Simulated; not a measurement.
Run report: SiC, single-point calculation

SiC (slab, 32 atoms in the cell), computed with DFT PBE, scalar-relativistic, plane waves, PAW, PAW set soft_1, no spin polarisation.

The structure derives from an entry of the Crystallography Open Database. Figures and captions count atoms from 1; the log counts them from 0 in places.

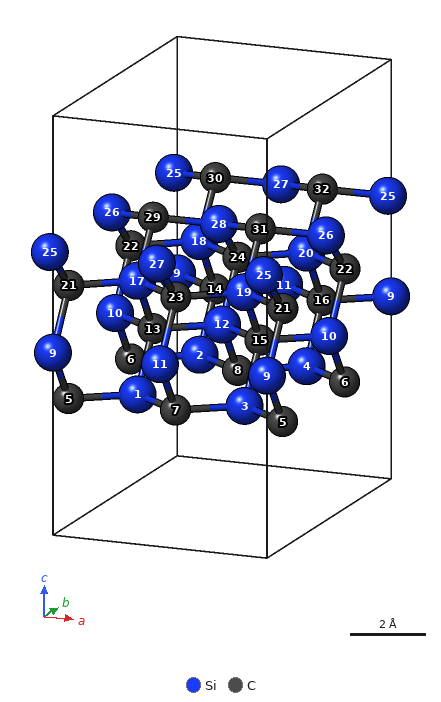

**Figure 1.** The input geometry (ball-and-stick view of the cell of the calculation, with the vacuum cut short, seen slightly off an axis; atoms are numbered from 1 in the order of the input). An atom can appear more than once, as a periodic image. Near neighbours in the periodic cell (some may lie outside the picture): Si has 3 C at 1.78 to 1.90 Å; C has 3 Si at 1.78 to 1.90 Å; Si has 4 C at 1.86 to 1.95 Å; C has 4 Si at 1.84 to 1.95 Å.

## Input
```yaml
crystal:
  lattice:
    - [6.1934779671, 0.0, 0.0]
    - [0.0, 8.7589005393, 0.0]
    - [0.0, 0.0, 20.1332068001]
  atoms:
    - { symbol: Si, position: [0.25, 0.25, 0.1986767453] }
    - { symbol: Si, position: [0.25, 0.75, 0.1986767453] }
    - { symbol: Si, position: [0.75, 0.25, 0.1986767453] }
    - { symbol: Si, position: [0.75, 0.75, 0.1986767453] }
    - { symbol: C, position: [0.0, 0.125, 0.1986767453] }
    - { symbol: C, position: [0.0, 0.625, 0.1986767453] }
    - { symbol: C, position: [0.5, 0.125, 0.1986767453] }
    - { symbol: C, position: [0.5, 0.625, 0.1986767453] }
    - { symbol: Si, position: [0.0, 0.0, 0.2755829981] }
    - { symbol: Si, position: [0.0, 0.5, 0.2755829981] }
    - { symbol: Si, position: [0.5, 0.0, 0.2755829981] }
    - { symbol: Si, position: [0.5, 0.5, 0.2755829981] }
    - { symbol: C, position: [0.25, 0.375, 0.2755829981] }
    - { symbol: C, position: [0.25, 0.875, 0.2755829981] }
    - { symbol: C, position: [0.75, 0.375, 0.2755829981] }
    - { symbol: C, position: [0.75, 0.875, 0.2755829981] }
    - { symbol: Si, position: [0.25, 0.2485700002, 0.3554907351] }
    - { symbol: Si, position: [0.25, 0.7485700002, 0.3554907351] }
    - { symbol: Si, position: [0.75, 0.2485700002, 0.3554907351] }
    - { symbol: Si, position: [0.75, 0.7485700002, 0.3554907351] }
    - { symbol: C, position: [0.0, 0.1279711919, 0.3541649032] }
    - { symbol: C, position: [0.0, 0.6279711919, 0.3541649032] }
    - { symbol: C, position: [0.5, 0.1279711919, 0.3541649032] }
    - { symbol: C, position: [0.5, 0.6279711919, 0.3541649032] }
    - { symbol: Si, position: [0.0, 0.9749451828, 0.4168952496] }
    - { symbol: Si, position: [0.0, 0.4749451828, 0.4168952496] }
    - { symbol: Si, position: [0.5, 0.9749451828, 0.4168952496] }
    - { symbol: Si, position: [0.5, 0.4749451828, 0.4168952496] }
    - { symbol: C, position: [0.25, 0.3773689688, 0.4288043572] }
    - { symbol: C, position: [0.25, 0.8773689688, 0.4288043572] }
    - { symbol: C, position: [0.75, 0.3773689688, 0.4288043572] }
    - { symbol: C, position: [0.75, 0.8773689688, 0.4288043572] }
basis:
  ecutwfc: 420
kpoints:
  mp_grid: { grid: [5, 3, 1] }
hamiltonian:
  xc: pbe
  pseudopotentials: { kind: paw, paw: { folder: soft_1 } }
scf:
  occupations: { method: gaussian, width: 0.05 }
output:
  forces: true
  eigenvalues: true
efield:
  axis: 3
  dipole_correction: true
  ramp_width: 0.04
```

Hardware: 4 threads of Arm Neoverse V2, 24 GiB of memory available, shared host.

Launch command:
```bash
dft run input.yaml --threads 4 --pin off --max-ram 12288MiB --backend cpu --events-out ev --progress --plain --runs-dir out
```

## Log
```
Engine: dft, aarch64-unknown-linux-gnu
Pseudopotentials: kind: paw
Pseudopotential: Si, paw, valence charge 4, recommended cutoff 420 eV (normal), [file]
Pseudopotential: C, paw, valence charge 4, recommended cutoff 420 eV (normal), [file]
Functional definition: PBE
  parameter kappa = 0.804
  parameter beta = 0.06672455060314922
  exchange = pbe_x(kappa = kappa, mu = beta*pi^2/3)
  correlation = pbe_c(beta = beta)
Crystal: 32 atoms, lattice volume = 1092.187 Å³
Basis set: ecut = 420 eV, 21339 PW (Γ), exchange–correlation on 90×120×270 points (8 copies of the dense FFT grid, shifted against one another)
Bands: 96, of which v1, the nominal top of the filled ones, is band 64 counted from 1 (63 counted from 0)
Symmetry: 8 space group operations
Space group: Pm (ITA 6), of the structure as read, at distance tolerance 1.0e-4 Å
k-points: 6 of 15 (time reversal used)
Non-local potential: Si, projectors of the file, l = 0: 2, l = 1: 2, l = 2: 1
Non-local potential: C, projectors of the file, l = 0: 2, l = 1: 2, l = 2: 1
PAW form: soft (Blöchl's): semilocal exchange-correlation on the pseudo side does not see the compensation charge
PAW one-centre angular grid: Si, 110 points (default); XC on 64 Gauss nodes
PAW one-centre angular grid: C, 110 points (default); XC on 64 Gauss nodes
Initial density: superposition of atomic densities (neutral atoms: chi_scale 0, normalization atom)
Initial wavefunctions: pseudopotential atomic-orbital guess
Functional: x = pbe(κ = 0.804, μ = 0.2195149727645171), c = pbe(β = 0.06672455060314922)
SCF iter   1: F=—  HF=-14209.113657 eV  |F-HF|=—  |Δ(HF+E_count)|=         —  Δρ=8.77e-2  dr2=1.26e2  ethr=3.10e-3  p=-0.000 e·Å  D=-9.31e-8 V/Å  ΔV_dip=0.00 eV  dr2_dipole=3.63e-1  V_vac-E_F(+/−)=8.22/8.22 eV  ⟨swp⟩=8.5  Hψ=3440  notcnv=0  defer=73
efield: sawtooth ramp at fractional position 0.7937 (placed from the atoms, in the widest stretch of the axis that holds none; the zero of the levels goes with the place), width 0.0400; the density the first Hamiltonian is built on has a dipole p = -0.000 e·Å; the dipole correction subtracts the counter field D = -9.31e-8 V/Å, which shifts the + side's vacuum level by +0.00 eV against the − side's; the planar-averaged density in the ramp window peaks in size at 1.4e-7 e/Å³
preconditioner: auto → Resta (q_TF=auto, 1.909 Å⁻¹)  ε∞=2.2  [insulator: Δε(μ)=2.056 eV  Ē_g=11.701 eV  σ=0.050 eV  W_gap=1.00  n_scr=130 (ndim 8)  ℏωp=12.7 eV  f_vac=0.567  D(μ)=0.00/eV (n_scr^D=0)  ε∞_Penn≈2.2  vacuum switching on, ρ_ref=9.9e-3 e/Å³]
SCF iter   2: F=—  HF=-14174.911607 eV  |F-HF|=—  |Δ(HF+E_count)|=    3.42e1  Δρ=3.10e-2  dr2=2.04e1  ethr=3.10e-3  p=-0.513 e·Å  D=-8.49e-2 V/Å  ΔV_dip=1.71 eV  dr2_dipole=5.84e0  V_vac-E_F(+/−)=6.44/4.73 eV  ⟨swp⟩=4.2  Hψ=1493  notcnv=0  defer=157
preconditioner: auto → LDOS  [insulator: Δε(μ)=0.152 eV  Ē_g=10.484 eV  σ=0.050 eV  W_gap=0.96  n_scr=130 (ndim 8)  ℏωp=12.7 eV  f_vac=0.576  D(μ)=1.03/eV (n_scr^D=2)  ε∞_Penn≈2.5  β→1.0]
SCF iter   3: F=—  HF=-14172.693001 eV  |F-HF|=—  |Δ(HF+E_count)|=    2.22e0  Δρ=8.13e-3  dr2=8.13e-1  ethr=3.10e-3  p=0.030 e·Å  D=5.03e-3 V/Å  ΔV_dip=-0.10 eV  dr2_dipole=7.16e-2  V_vac-E_F(+/−)=5.23/5.33 eV  ⟨swp⟩=4.0  Hψ=1083  notcnv=0  defer=146
SCF iter   4: F=—  HF=-14172.626437 eV  |F-HF|=—  |Δ(HF+E_count)|=   6.66e-2  Δρ=2.99e-3  dr2=2.36e-1  ethr=6.35e-4  p=-0.088 e·Å  D=-1.45e-2 V/Å  ΔV_dip=0.29 eV  dr2_dipole=3.36e-2  V_vac-E_F(+/−)=5.18/4.89 eV  ⟨swp⟩=3.2  Hψ=904  notcnv=0  defer=146
SCF iter   5: F=—  HF=-14172.587562 eV  |F-HF|=—  |Δ(HF+E_count)|=   3.89e-2  Δρ=9.29e-4  dr2=3.32e-2  ethr=1.85e-4  p=-0.046 e·Å  D=-7.59e-3 V/Å  ΔV_dip=0.15 eV  dr2_dipole=1.03e-2  V_vac-E_F(+/−)=5.10/4.95 eV  ⟨swp⟩=2.5  Hψ=818  notcnv=0  defer=146
SCF iter   6: F=—  HF=-14172.585627 eV  |F-HF|=—  |Δ(HF+E_count)|=   1.93e-3  Δρ=3.12e-4  dr2=4.12e-3  ethr=2.59e-5  p=-0.028 e·Å  D=-4.64e-3 V/Å  ΔV_dip=0.09 eV  dr2_dipole=1.20e-3  V_vac-E_F(+/−)=5.03/4.94 eV  ⟨swp⟩=2.8  Hψ=967  notcnv=0  defer=146
SCF iter   7: F=—  HF=-14172.585911 eV  |F-HF|=—  |Δ(HF+E_count)|=   2.84e-4  Δρ=1.52e-4  dr2=6.21e-4  ethr=3.22e-6  p=-0.023 e·Å  D=-3.76e-3 V/Å  ΔV_dip=0.08 eV  dr2_dipole=5.68e-5  V_vac-E_F(+/−)=5.02/4.95 eV  ⟨swp⟩=2.0  Hψ=746  notcnv=0  defer=146
SCF iter   8: F=—  HF=-14172.585870 eV  |F-HF|=—  |Δ(HF+E_count)|=   4.13e-5  Δρ=3.83e-5  dr2=4.48e-5  ethr=4.85e-7  p=-0.019 e·Å  D=-3.19e-3 V/Å  ΔV_dip=0.06 eV  dr2_dipole=1.21e-5  V_vac-E_F(+/−)=5.01/4.95 eV  ⟨swp⟩=2.0  Hψ=740  notcnv=0  defer=146
SCF iter   9: F=—  HF=-14172.585690 eV  |F-HF|=—  |Δ(HF+E_count)|=   1.80e-4  Δρ=9.83e-6  dr2=1.33e-6  ethr=3.50e-8  p=-0.020 e·Å  D=-3.38e-3 V/Å  ΔV_dip=0.07 eV  dr2_dipole=1.17e-7  V_vac-E_F(+/−)=5.01/4.95 eV  ⟨swp⟩=2.2  Hψ=800  notcnv=0  defer=146
SCF iter  10: F=—  HF=-14172.585691 eV  |F-HF|=—  |Δ(HF+E_count)|=   1.73e-6  Δρ=2.84e-6  dr2=1.56e-7  ethr=1.04e-9  p=-0.021 e·Å  D=-3.40e-3 V/Å  ΔV_dip=0.07 eV  dr2_dipole=1.93e-8  V_vac-E_F(+/−)=5.01/4.95 eV  ⟨swp⟩=2.0  Hψ=762  notcnv=0  defer=146
SCF iter  11: F=-14172.585692 eV  HF=-14172.585691 eV  |F-HF|=6.91e-8  |Δ(HF+E_count)|=   1.85e-7  Δρ=1.19e-6  dr2=1.66e-8  ethr=7.81e-11  p=-0.021 e·Å  D=-3.41e-3 V/Å  ΔV_dip=0.07 eV  dr2_dipole=7.48e-11  V_vac-E_F(+/−)=5.01/4.95 eV  ⟨swp⟩=38.8  Hψ=5999  notcnv=0
SCF 1 converged in 11 iterations: F = -14172.585692 eV  dr2 = 1.66e-8
  greatest PAW one-centre occupation: 0.660 electrons in one spin orbital (limit 2), on the C atom at site 31 (counted from 0), in its partial waves of l = 0
```

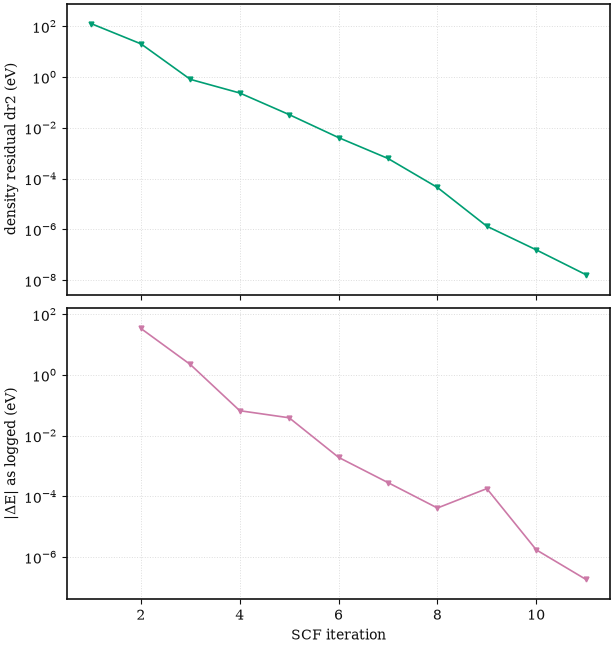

**Figure 2.** Convergence of the self-consistent field: density residual dr2 and size of the energy change against the SCF iteration. The residual falls at every step.

```
SCF converged after 11 iterations
Free energy (F): -14172.585692 eV
Harris-Foulkes:  -14172.585691 eV  (|F-HF|=6.91e-8)
Internal energy: -14172.585691 eV  (E = F + TS)
E sigma→0 (E₀):  -14172.585691 eV
Entropy (-TS):   -0.000000 eV (-0.000 meV/atom)
Fermi energy:    -0.365162 eV
Dipole field:    D = -0.003415 V/Å  (p = -0.020612 e·Å, saw-weighted, corrected)
Work function:   Φ+ = 5.0142 eV   Φ− = 4.9454 eV
Levels:          The Fermi level and band energies are counted from a zero that moves with the ramp; work functions are not
--- Per-component energies (eV) ---
  E_band       = -838.226449
  E_kinetic    = 2068.360062
  E_local      = -46339.853647  (includes V_loc(G=0)·N_el)
  E_nonlocal   = 725.360406
  E_hartree    = 22277.037121
  E_xc         = -1663.528055
  E_vxc        = -1701.947189  (∫ρ·V_xc dr)
  E_paw        = -9780.552142  (= ΣΔE_a)
  E_vpaw       = -144.210471  (= ΣTr[D̂ρ^β])
  E_aug_tail   = 0.000846  (compensation charges beyond the density's cutoff)
  E_efield     = 0.000035  (sawtooth field / dipole correction)
  E_vefield    = -0.006585  (∫n·V_field dr)
  E_ewald      = 18540.589684
  E_smearing   = -0.000000  (= −TS)
  E_closure    = 0.000000  (closes the sum)
  Σ components = -14172.585692   (vs F -14172.585692, Δ=0.00e0)
--- Forces (eV/Å), atoms counted from 1 ---
  atom   1  Si     0.00000000    -2.76272761     1.91100026
  atom   2  Si     0.00000000    -2.76272761     1.91100026
  atom   3  Si    -0.00000000    -2.76272761     1.91100026
  atom   4  Si    -0.00000000    -2.76272761     1.91100026
  atom   5  C      0.00000000     1.81625190    -0.47945203
  atom   6  C      0.00000000     1.81625190    -0.47945203
  atom   7  C     -0.00000000     1.81625190    -0.47945203
  atom   8  C     -0.00000000     1.81625190    -0.47945203
  atom   9  Si     0.00000000     0.28878402    -1.18083069
  atom  10  Si     0.00000000     0.28878402    -1.18083069
  atom  11  Si    -0.00000000     0.28878402    -1.18083069
  atom  12  Si    -0.00000000     0.28878402    -1.18083069
  atom  13  C     -0.00000000     0.65812129    -0.24810751
  atom  14  C     -0.00000000     0.65812129    -0.24810751
  atom  15  C      0.00000000     0.65812129    -0.24810751
  atom  16  C      0.00000000     0.65812129    -0.24810751
  atom  17  Si     0.00000000    -0.00141211    -0.00494871
  atom  18  Si     0.00000000    -0.00141211    -0.00494871
  atom  19  Si     0.00000000    -0.00141211    -0.00494871
  atom  20  Si     0.00000000    -0.00141211    -0.00494871
  atom  21  C     -0.00000000    -0.00308923    -0.00440694
  atom  22  C     -0.00000000    -0.00308923    -0.00440694
  atom  23  C      0.00000000    -0.00308923    -0.00440694
  atom  24  C     -0.00000000    -0.00308923    -0.00440694
  atom  25  Si    -0.00000000    -0.00239617     0.00311419
  atom  26  Si     0.00000000    -0.00239617     0.00311419
  atom  27  Si    -0.00000000    -0.00239617     0.00311419
  atom  28  Si    -0.00000000    -0.00239617     0.00311419
  atom  29  C      0.00000000     0.00643676     0.00363665
  atom  30  C      0.00000000     0.00643676     0.00363665
  atom  31  C      0.00000000     0.00643676     0.00363665
  atom  32  C      0.00000000     0.00643676     0.00363665
  max |Σ_I F_I| component: 1.25e-4 eV/Å
--- Band table (eV; the first three rows and the last of 6) ---
  k-point 0: bands = ["-16.0051", "-14.6030", "-14.3576", "-14.1421", "-13.2262", "-13.1581", "-12.9801", "-12.6416", "-12.6219", "-12.5128", "-11.9897", "-11.6685", "-11.4116", "-11.2509", "-11.1154", "-10.7239", "-9.5898", "-9.0683", "-8.5590", "-8.1841", "-8.1657", "-8.1088", "-7.8664", "-7.8359", "-7.8049", "-7.2491", "-7.1782", "-6.9447", "-5.7369", "-5.5563", "-5.3711", "-5.3008", "-5.0898", "-5.0083", "-4.9930", "-4.9381", "-4.7426", "-4.3049", "-4.2851", "-4.2413", "-4.1834", "-4.1565", "-3.4653", "-3.4590", "-3.4308", "-3.2913", "-2.9906", "-2.9650", "-2.9601", "-2.9469", "-2.7476", "-2.6300", "-2.4996", "-1.8949", "-1.8674", "-1.6886", "-1.3495", "-1.2973", "-1.1644", "-1.0527", "-0.9634", "-0.8441", "-0.7476", "-0.7448", "-0.1649", "0.0192", "0.2342", "0.2859", "0.6061", "1.0726", "1.2031", "1.5728", "2.2614", "2.3683", "2.4567", "3.3595", "3.3724", "3.9554", "4.0033", "4.1984", "4.2724", "4.2979", "4.4654", "4.8487", "4.8562", "4.9860", "5.0315", "5.0585", "5.2295", "5.3999", "5.4386", "5.5818", "5.6275", "5.6312", "5.6638", "5.8303"]
  k-point 1: bands = ["-15.8317", "-15.3199", "-14.0024", "-13.6265", "-13.3683", "-13.0486", "-12.8813", "-12.7865", "-12.6513", "-12.3053", "-12.2389", "-11.7493", "-11.6093", "-11.4813", "-11.0309", "-10.8377", "-9.1650", "-8.6797", "-8.3297", "-8.2804", "-8.0537", "-8.0265", "-7.9647", "-7.7624", "-7.7588", "-7.7339", "-7.5199", "-7.4743", "-6.0221", "-5.8818", "-5.0730", "-5.0217", "-4.9959", "-4.6482", "-4.5791", "-4.4873", "-4.4586", "-4.3397", "-4.3076", "-4.1380", "-4.0969", "-4.0565", "-3.6973", "-3.5472", "-3.5332", "-3.4473", "-3.4097", "-3.2370", "-3.0685", "-3.0640", "-2.8808", "-2.7588", "-2.3909", "-2.0244", "-1.5317", "-1.4654", "-1.4124", "-1.2216", "-1.1758", "-1.0881", "-1.0478", "-0.8037", "-0.7330", "-0.6467", "-0.0635", "0.1606", "0.1927", "0.4577", "0.7257", "0.7333", "1.4180", "1.6897", "2.3227", "2.4992", "2.5172", "2.6748", "3.4479", "3.5810", "3.8199", "4.1129", "4.1387", "4.1493", "4.2997", "4.4922", "4.5286", "4.6185", "4.6898", "5.0278", "5.1055", "5.2209", "5.2647", "5.4013", "5.5488", "5.6453", "5.8528", "5.9214"]
  k-point 2: bands = ["-15.8773", "-14.4837", "-14.2427", "-14.0485", "-14.0190", "-13.1135", "-12.9631", "-12.8149", "-12.5256", "-12.3644", "-12.0260", "-11.8963", "-11.7117", "-11.1883", "-11.0546", "-10.8100", "-9.0472", "-8.5651", "-8.4744", "-8.3548", "-8.0858", "-7.8035", "-7.7596", "-7.7333", "-7.4298", "-7.2248", "-7.0233", "-6.0744", "-5.9396", "-5.6683", "-5.6368", "-5.4891", "-5.4572", "-5.2067", "-5.1438", "-4.8528", "-4.7469", "-4.4294", "-4.2616", "-4.1147", "-4.0357", "-3.9642", "-3.7270", "-3.7220", "-3.6175", "-3.5266", "-3.3788", "-3.1979", "-3.1610", "-3.1464", "-2.9571", "-2.7982", "-2.6920", "-2.4087", "-2.0309", "-1.8496", "-1.5868", "-1.5148", "-1.1706", "-1.0231", "-0.9092", "-0.8293", "-0.7058", "-0.6155", "-0.2067", "0.2410", "0.2820", "0.6603", "0.6629", "1.1291", "1.6101", "1.7923", "2.1398", "2.5303", "2.9335", "3.7858", "3.8800", "4.0677", "4.2085", "4.3095", "4.4860", "4.5433", "4.6378", "4.7620", "4.9768", "5.0674", "5.2216", "5.3261", "5.3595", "5.4667", "5.5062", "5.5486", "5.6557", "5.6685", "5.7174", "5.7214"]
  k-point 5: bands = ["-15.3282", "-14.8299", "-14.7158", "-14.2419", "-13.5202", "-13.1675", "-12.9611", "-12.9443", "-12.6639", "-12.5103", "-11.9935", "-11.8159", "-11.8097", "-11.3799", "-11.3533", "-11.0217", "-8.3920", "-8.3036", "-7.9718", "-7.9276", "-7.7048", "-7.6161", "-7.5599", "-7.3916", "-6.8827", "-6.5106", "-6.4185", "-6.3974", "-6.0480", "-5.8202", "-5.6883", "-5.5713", "-5.3571", "-5.2619", "-5.2455", "-5.1020", "-5.0701", "-4.9621", "-4.6244", "-4.4798", "-4.3023", "-4.2459", "-4.0582", "-3.7745", "-3.7438", "-3.6718", "-3.4770", "-3.4053", "-3.3584", "-3.2375", "-3.1884", "-3.1103", "-3.0021", "-2.7809", "-2.7106", "-2.4519", "-1.5301", "-1.4148", "-1.2134", "-1.1525", "-0.9340", "-0.8836", "-0.7130", "-0.6413", "0.2356", "0.2879", "0.4020", "0.5200", "1.3137", "1.3855", "1.6108", "1.8647", "2.9483", "3.1650", "3.5411", "3.5497", "3.7780", "4.1253", "4.1531", "4.3005", "4.3266", "4.5336", "4.8578", "4.9922", "5.0453", "5.0971", "5.2478", "5.3967", "5.4471", "5.5066", "5.5693", "5.6798", "5.7415", "5.7757", "6.0622", "6.1076"]
```

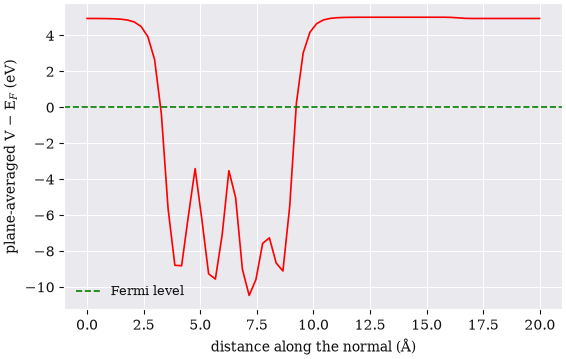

**Figure 3.** Plane average of the electrostatic potential energy of an electron across the cell, from the Fermi level. The vacuum level lies 5.01 eV above the Fermi level on the upper side and 4.95 eV on the lower.

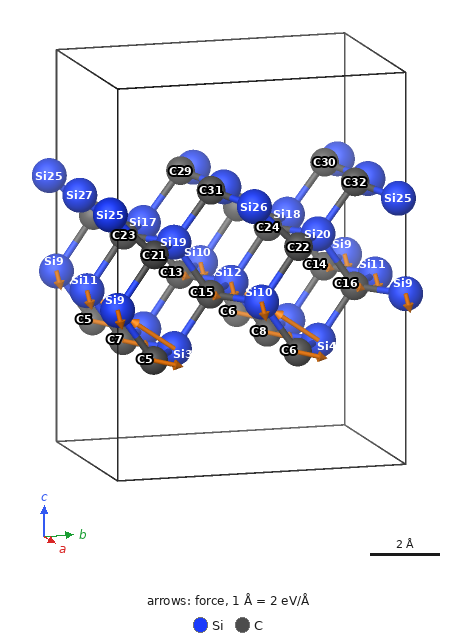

**Figure 4.** Forces on the atoms as orange arrows (ball-and-stick view of the cell of the calculation, with the vacuum cut short, seen slightly off an axis; atoms are numbered from 1 in the order of the input); the smallest are left out. The largest act on Si1, Si2, Si3, Si4 (3.36 eV/Å); C5, C6, C7, C8 (1.88 eV/Å); Si9, Si10, Si11, Si12 (1.22 eV/Å). The geometry is not a stationary point of this energy.

## Results in brief

- outcome: converged
- electrons treated: 128
- free energy: −14172.5857 eV
- work function, top face: 5.01 eV
- work function, bottom face: 4.95 eV
- Fermi energy: −0.365 eV
- gap on the k-point mesh: 0.32 eV
- work function (upper face): 5.01 eV
- largest force (length of the vector): 3.359 eV/Å
- wall time: 26 s (CPU time 1.7 min)
- peak memory: 2.3 GiB
